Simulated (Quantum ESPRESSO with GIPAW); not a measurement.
# Chemical-shift anisotropy of ¹³C in C₃H₁₂BN

C₃H₁₂BN, trigonal, space group R3m (No. 160). Shieldings were computed by the GIPAW method with PBEsol in Quantum ESPRESSO, after the atoms had been relaxed in the given cell. The plot shows what the C site would give in a powder that doesn't spin, from the shielding tensor alone; couplings to other nuclei are left out, and 2.0 ppm of broadening is added. No reference line is used, so all values count from the isotropic shift.

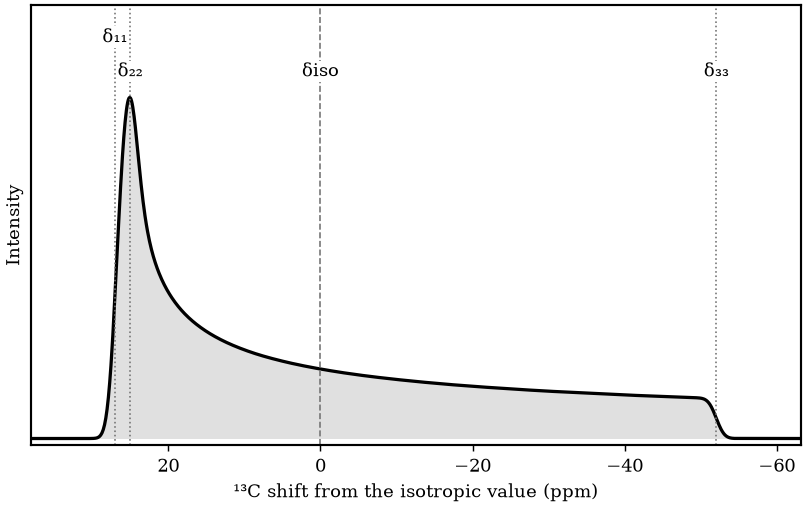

Each C atom has one N and three H at 1.10 to 1.48 Å. The pattern's two ends give δ₁₁ = 27.0 ppm and δ₃₃ = −52.1 ppm, its peak δ₂₂ = 25.0 ppm. The span is 79.1 ppm. Fast spinning at the magic angle would gather all this into one line at zero, the mean of the three.

Wall times in the study that this comes from, which may hold more runs than are used here (PBEsol, BH12C3N, 17 atoms, k-mesh 3×3×3, cutoff 55 Ry), all on 4 MPI ranks of Arm Neoverse V1, shared host:

| program | run | wall time |
| --- | --- | --- |
| Quantum ESPRESSO's pw.x | SCF | 13 s |
| Quantum ESPRESSO's gipaw.x | NMR shieldings | 71 s |

Each time is that of one step. Some steps read the files of earlier runs, which need not all be listed here.

[This study's Quantum ESPRESSO runs used a patched development version (8.0dev).]
